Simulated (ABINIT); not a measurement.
## Positron calculation of CaGe2Pd2 (part 1 of 2)

- system: CaGe2Pd2 (I4/mmm, 5 atoms in the cell)
- method: Kohn-Sham DFT of a periodic cell, PBEsol, JTH PAW PBE v2.0, no spin polarisation (ABINIT 10.8.3)

The structure derives from a Materials Project entry.

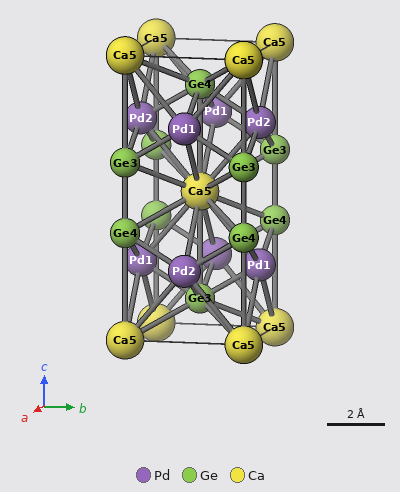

Figure 1. The structure as given in the input (ball-and-stick view of the cell 2 times as large as that of the calculation, set on its symmetry axes, seen slightly off an axis; atoms are numbered from 1 in the order of the input). An atom can appear more than once, as a periodic image.

## The input
```
# Datasets
ndtset 2

# Pseudopotentials
pp_dirpath "./"
pseudos "Pd.GGA_PBE-JTH.xml, Ge.GGA_PBE-JTH.xml, Ca.GGA_PBE-JTH.xml"

# Structure
acell 5.9032280252 5.9032280252 5.9032280252 Angstrom
rprim
    -0.3649834334     0.3649834334     0.8564894551
     0.3649834334    -0.3649834334     0.8564894551
     0.3649834334     0.3649834334    -0.8564894551
ntypat 3
znucl 46 32 20
natom 5
typat 1 1 2 2 3
xred
            1/4            3/4            1/2
            3/4            1/4            1/2
   0.6237858000   0.6237858000            0.0
   0.3762142000   0.3762142000            0.0
            0.0            0.0            0.0

# Plane-wave basis
ecut 16.0
pawecutdg 32.0

# Exchange and correlation
ixc -116133

# SCF cycle
nstep 80

# Output
iomode 3
prteig 0
prtebands 0
prtwf 0

# Dataset 1: electrons
kptopt1 1
ngkpt1 6 6 6
nshiftk1 1
shiftk1 0.0 0.0 0.0
nband1 45
occopt1 3
tsmear1 0.00367493
tolvrs1 1.0e-10
prtden1 1

# Dataset 2: positron in the electrons' density
positron2 1
ixcpositron2 1
getden2 1
kptopt2 0
nkpt2 1
kpt2 0.0 0.0 0.0
nband2 1
occopt2 2
occ2 1.0
posocc2 1.0
toldfe2 1.0e-7
nline2 10
nnsclo2 2
optforces2 0
optstress2 0
prtden2 0
```

Run on 1 thread of Arm Neoverse V2, 24 GiB of memory available, shared host.

Launched with:
```bash
abinit run.abi > log 2>&1
```

## Output
```
.Version 10.8.3 of ABINIT
 DATASET    1 : space group I4/m m m (#139); Bravais tI (body-center tetrag.)
================================================================================
 Values of the parameters that define the memory need for DATASET  1.
     intxc =       0    ionmov =       0      iscf =      17    lmnmax =      18
     lnmax =       6     mgfft =      45  mpssoang =       3    mqgrid =    3001
     natom =       5  nloc_mem =       2    nspden =       1   nspinor =       1
    nsppol =       1      nsym =      16    n1xccc =       1    ntypat =       3
    occopt =       3   xclevel =       2
       mpw =        1960          nfft =       91125          nkpt =          30
 PAW method is used; the additional fine FFT grid is defined by:
   mgfftf=        60    nfftf =    216000
================================================================================
================================================================================

 DATASET    2 : space group I4/m m m (#139); Bravais tI (body-center tetrag.)
================================================================================
 Values of the parameters that define the memory need for DATASET  2.
     intxc =       0    ionmov =       0      iscf =      17    lmnmax =      18
     lnmax =       6     mgfft =      45  mpssoang =       3    mqgrid =    3001
     natom =       5  nloc_mem =       2    nspden =       1   nspinor =       1
    nsppol =       1      nsym =      16    n1xccc =       1    ntypat =       3
    occopt =       2   xclevel =       2
       mpw =         973          nfft =       91125          nkpt =           1
 PAW method is used; the additional fine FFT grid is defined by:
   mgfftf=        60    nfftf =    216000
================================================================================
================================================================================

--------------------------------------------------------------------------------
------------- Echo of variables that govern the present computation ------------
--------------------------------------------------------------------------------
 -outvars: echo values of preprocessed input variables --------
            acell      1.1155484226E+01  1.1155484226E+01  1.1155484226E+01 Bohr
              amu      1.06420000E+02  7.26100000E+01  4.00780000E+01
             ecut      1.60000000E+01 Hartree
           getden1          0
           getden2          1
              ixc     -116133
           jdtset        1    2
           kptopt1          1
           kptopt2          0
         kptrlatt        6    0    0      0    6    0      0    0    6
          kptrlen1     4.88588032E+01
          kptrlen2     3.00000000E+01
            natom           5
            nband1         45
            nband2          1
           ndtset           2
            ngfft          45      45      45
          ngfftdg          60      60      60
             nkpt1         30
             nkpt2          1
            nline1          4
            nline2         10
           nnsclo1          0
           nnsclo2          2
            nstep          80
             nsym          16
           ntypat           3
           occopt1          3
           occopt2          2
        optforces1          2
        optforces2          0
        optstress1          1
        optstress2          0
        pawecutdg      3.20000000E+01 Hartree
         positron1          0
         positron2          1
           prtden1          1
           prtden2          0
        prtebands           0
           prteig           0
            prtwf           0
            rprim     -3.6498343340E-01  3.6498343340E-01  8.5648945510E-01
                       3.6498343340E-01 -3.6498343340E-01  8.5648945510E-01
                       3.6498343340E-01  3.6498343340E-01 -8.5648945510E-01
           shiftk1     0.00000000E+00  0.00000000E+00  0.00000000E+00
           shiftk2     5.00000000E-01  5.00000000E-01  5.00000000E-01
          spgroup         139
           toldfe1     0.00000000E+00 Hartree
           toldfe2     1.00000000E-07 Hartree
           tolvrs1     1.00000000E-10
           tolvrs2     0.00000000E+00
           tsmear1     3.67493000E-03 Hartree
           tsmear2     1.00000000E-02 Hartree
            typat      1  1  2  2  3
           useylm           1
           xangst      2.1545804328E+00  2.3500188930E-16  2.5280262773E+00
                       0.0000000000E+00  2.1545804328E+00  2.5280262773E+00
                       3.4850093280E-16 -3.0963880813E-16  6.3077875753E+00
                       3.7254412624E-17 -1.3816105528E-17  3.8043175340E+00
                       0.0000000000E+00  0.0000000000E+00  0.0000000000E+00
            xcart      4.0715669342E+00  4.4408920985E-16  4.7772773032E+00
                       0.0000000000E+00  4.0715669342E+00  4.7772773032E+00
                       6.5857131762E-16 -5.8513254533E-16  1.1919990978E+01
                       7.0400636842E-17 -2.6108655575E-17  7.1891182352E+00
                       0.0000000000E+00  0.0000000000E+00  0.0000000000E+00
             xred      2.5000000000E-01  7.5000000000E-01  5.0000000000E-01
                       7.5000000000E-01  2.5000000000E-01  5.0000000000E-01
                       6.2378580000E-01  6.2378580000E-01  9.0184901147E-18
                       3.7621420000E-01  3.7621420000E-01  5.4391812762E-18
                       0.0000000000E+00  0.0000000000E+00  0.0000000000E+00
            znucl       46.00000   32.00000   20.00000

================================================================================

 chkinp: Checking input parameters for consistency, jdtset=   1.

 chkinp: Checking input parameters for consistency, jdtset=   2.

================================================================================
== DATASET  1 ==================================================================

--- !DatasetInfo
iteration_state: {dtset: 1, }
dimensions: {natom: 5, nkpt: 30, mband: 45, nsppol: 1, nspinor: 1, nspden: 1, mpw: 1960, }
cutoff_energies: {ecut:  16.0, pawecutdg:  32.0, }
electrons: {nelect:   7.40000000E+01, charge:   0.00000000E+00, occopt:   3.00000000E+00, tsmear:   3.67493000E-03, }
meta: {optdriver: 0, ionmov: 0, optcell: 0, iscf: 17, paral_kgb: 0, }
...

 Real(R)+Recip(G) space primitive vectors, cartesian coordinates (Bohr,Bohr^-1):
 R(1)= -4.0715669  4.0715669  9.5545546  G(1)=  0.0000000  0.1228028  0.0523311
 R(2)=  4.0715669 -4.0715669  9.5545546  G(2)=  0.1228028  0.0000000  0.0523311
 R(3)=  4.0715669  4.0715669 -9.5545546  G(3)=  0.1228028  0.1228028  0.0000000
 Unit cell volume ucvol=  6.3356853E+02 bohr^3
 Angles (23,13,12)=  1.37186874E+02  1.37186874E+02  6.21506501E+01 degrees

 Coarse grid specifications (used for wave-functions):

 getcut: wavevector=  0.0000  0.0000  0.0000  ngfft=  45  45  45
         ecut(hartree)=     16.000   => boxcut(ratio)=   2.19070

 Fine grid specifications (used for densities):

 getcut: wavevector=  0.0000  0.0000  0.0000  ngfft=  60  60  60
         ecut(hartree)=     32.000   => boxcut(ratio)=   2.11214

--- Pseudopotential description ------------------------------------------------
- pspini: atom type   1  psp file is ./Pd.GGA_PBE-JTH.xml
 Pseudopotential format is: paw10
 basis_size (lnmax)=  6 (lmn_size= 18), orbitals=   0   0   1   1   2   2
 Spheres core radius: rc_sph= 2.51164926
 Shapefunction is SIN type: shapef(r)=[sin(pi*r/rshp)/(pi*r/rshp)]**2
 Radius for shape functions =  2.51164926
 Compensation charge density is not taken into account in XC energy/potential

- pspini: atom type   2  psp file is ./Ge.GGA_PBE-JTH.xml
 Pseudopotential format is: paw10
 basis_size (lnmax)=  6 (lmn_size= 18), orbitals=   0   0   1   1   2   2
 Spheres core radius: rc_sph= 2.30476891
 Shapefunction is SIN type: shapef(r)=[sin(pi*r/rshp)/(pi*r/rshp)]**2
 Radius for shape functions =  1.99988291
 Compensation charge density is not taken into account in XC energy/potential

- pspini: atom type   3  psp file is ./Ca.GGA_PBE-JTH.xml
 Pseudopotential format is: paw10
 basis_size (lnmax)=  6 (lmn_size= 18), orbitals=   0   0   1   1   2   2
 Spheres core radius: rc_sph= 1.91415326
 Shapefunction is SIN type: shapef(r)=[sin(pi*r/rshp)/(pi*r/rshp)]**2
 Radius for shape functions =  1.70813664
 Compensation charge density is not taken into account in XC energy/potential

   1.09389413E+04                                ecore*ucvol(ha*bohr**3)
--------------------------------------------------------------------------------

================================================================================

--- !BeginCycle
iteration_state: {dtset: 1, }
solver: {iscf: 17, nstep: 80, nline: 4, wfoptalg: 10, }
tolerances: {tolvrs: 1.00E-10, }
...

     iter   Etot(hartree)      deltaE(h)  residm     nres2
 ETOT  1  -462.12039189109    -4.621E+02 6.237E+01 5.107E+02
 ETOT  2  -488.59847185875    -2.648E+01 1.302E+00 3.942E+02
 ETOT  3  -485.69232472272     2.906E+00 5.730E+00 1.236E+02
 ETOT  4  -485.99980279476    -3.075E-01 2.377E-01 4.231E+01
 ETOT  5  -485.96964215509     3.016E-02 7.427E-02 4.031E+01
 ETOT  6  -485.97315014559    -3.508E-03 3.805E-02 4.154E+01
 ETOT  7  -485.96233994816     1.081E-02 1.580E-02 4.244E+01
 ETOT  8  -485.94963760677     1.270E-02 7.088E-03 3.613E+01
 ETOT  9  -485.85066289872     9.897E-02 1.262E-02 5.988E+00
 ETOT 10  -485.91463448400    -6.397E-02 4.951E-02 7.036E+01
 ETOT 11  -485.87388623593     4.075E-02 7.524E-03 3.921E+01
 ETOT 12  -485.85592675907     1.796E-02 7.122E-03 2.288E+01
 ETOT 13  -485.82295777109     3.297E-02 5.245E-03 1.094E+00
 ETOT 14  -485.82456119595    -1.603E-03 2.929E-03 5.699E-02
 ETOT 15  -485.82592869535    -1.367E-03 1.588E-03 4.673E-02
 ETOT 16  -485.82614644927    -2.178E-04 1.960E-03 5.849E-02
 ETOT 17  -485.82608897572     5.747E-05 1.068E-03 4.295E-02
 ETOT 18  -485.82602686110     6.211E-05 2.000E-03 7.980E-03
 ETOT 19  -485.82602057124     6.290E-06 1.721E-03 2.889E-03
 ETOT 20  -485.82601712815     3.443E-06 2.988E-03 5.250E-04
 ETOT 21  -485.82601720898    -8.083E-08 1.994E-03 1.194E-05
 ETOT 22  -485.82601741362    -2.046E-07 2.972E-03 2.215E-06
 ETOT 23  -485.82601743876    -2.514E-08 1.639E-03 2.586E-07
 ETOT 24  -485.82601744532    -6.558E-09 1.963E-03 1.001E-07
 ETOT 25  -485.82601744674    -1.427E-09 9.849E-04 8.060E-09
 ETOT 26  -485.82601744730    -5.550E-10 1.013E-03 4.971E-09
 ETOT 27  -485.82601744741    -1.122E-10 4.974E-04 2.864E-10
 ETOT 28  -485.82601744746    -4.485E-11 4.907E-04 1.143E-10
 ETOT 29  -485.82601744747    -1.017E-11 3.558E-04 3.126E-11

 At SCF step   29       nres2   =  3.13E-11 < tolvrs=  1.00E-10 =>converged.

 Cartesian components of stress tensor (hartree/bohr^3)
  sigma(1 1)=  1.09764317E-04  sigma(3 2)=  0.00000000E+00
  sigma(2 2)=  1.09764317E-04  sigma(3 1)=  0.00000000E+00
  sigma(3 3)=  8.24623785E-05  sigma(2 1)=  0.00000000E+00

--- !ResultsGS
iteration_state: {dtset: 1, }
comment   : Summary of ground state results
lattice_vectors:
- [ -4.0715669,   4.0715669,   9.5545546, ]
- [  4.0715669,  -4.0715669,   9.5545546, ]
- [  4.0715669,   4.0715669,  -9.5545546, ]
lattice_lengths: [  11.15548,   11.15548,   11.15548, ]
lattice_angles: [137.187, 137.187,  62.151, ] # degrees, (23, 13, 12)
lattice_volume:   6.3356853E+02
convergence: {deltae: -1.017E-11, res2:  3.126E-11, residm:  3.558E-04, diffor: null, }
etotal    :  -4.85826017E+02
entropy   :   0.00000000E+00
fermie    :   3.31465111E-01
cartesian_stress_tensor: # hartree/bohr^3
- [  1.09764317E-04,   0.00000000E+00,   0.00000000E+00, ]
- [  0.00000000E+00,   1.09764317E-04,   0.00000000E+00, ]
- [  0.00000000E+00,   0.00000000E+00,   8.24623785E-05, ]
pressure_GPa:  -2.9616E+00
xred      :
- [  2.5000E-01,   7.5000E-01,   5.0000E-01, Pd]
- [  7.5000E-01,   2.5000E-01,   5.0000E-01, Pd]
- [  6.2379E-01,   6.2379E-01,   9.0185E-18, Ge]
- [  3.7621E-01,   3.7621E-01,   5.4392E-18, Ge]
- [  0.0000E+00,   0.0000E+00,   0.0000E+00, Ca]
cartesian_forces: # hartree/bohr
- [ -7.74995033E-31,  -8.67361738E-20,   8.25638596E-32, ]
- [  3.39060140E-31,  -8.67361738E-20,   8.25638596E-32, ]
- [  5.87928286E-19,  -3.66169626E-19,   2.19080791E-03, ]
- [ -5.87928286E-19,   6.26378147E-19,  -2.19080791E-03, ]
- [  1.45311414E-31,  -8.67361738E-20,  -0.00000000E+00, ]
force_length_stats: {min:   8.67361738E-20, max:   2.19080791E-03, mean:   8.76323163E-04, }
...

 Integrated electronic density in atomic spheres:
 ------------------------------------------------
 Atom  Sphere_radius  Integrated_density
    1        2.51165         16.98436812
    2        2.51165         16.98436812
    3        2.30477         12.38697366
    4        2.30477         12.38697366
    5        1.91415          7.40388426

================================================================================

 ----iterations are completed or convergence reached----

 Mean square residual over all n,k,spin=   10.122E-07; max=  35.582E-05
 reduced coordinates (array xred) for    5 atoms
       0.250000000000      0.750000000000      0.500000000000
       0.750000000000      0.250000000000      0.500000000000
       0.623785800000      0.623785800000      0.000000000000
       0.376214200000      0.376214200000      0.000000000000
       0.000000000000      0.000000000000      0.000000000000
 rms dE/dt=  1.3239E-02; max dE/dt=  2.0932E-02; dE/dt below (all hartree)
    1      -0.000000000000      0.000000000000      0.000000000000
    2      -0.000000000000      0.000000000000     -0.000000000000
    3      -0.020932193788     -0.020932193788      0.020932193788
    4       0.020932193788      0.020932193788     -0.020932193788
    5       0.000000000000      0.000000000000      0.000000000000

 cartesian coordinates (angstrom) at end:
    1      2.15458043278060     0.00000000000000     2.52802627731730
    2      0.00000000000000     2.15458043278060     2.52802627731730
    3      0.00000000000000    -0.00000000000000     6.30778757526957
    4      0.00000000000000    -0.00000000000000     3.80431753399962
    5      0.00000000000000     0.00000000000000     0.00000000000000

 cartesian forces (hartree/bohr) at end:
    1     -0.00000000000000    -0.00000000000000     0.00000000000000
    2      0.00000000000000    -0.00000000000000     0.00000000000000
    3      0.00000000000000    -0.00000000000000     0.00219080790791
    4     -0.00000000000000     0.00000000000000    -0.00219080790791
    5      0.00000000000000    -0.00000000000000    -0.00000000000000
 frms,max,avg= 7.9996994E-04 2.1908079E-03   0.000E+00  0.000E+00  0.000E+00 h/b
```

Cost: the ABINIT run behind this (5 atoms in its input) needed 6.6 min on one thread of Arm Neoverse V2. The machine was shared with other jobs.
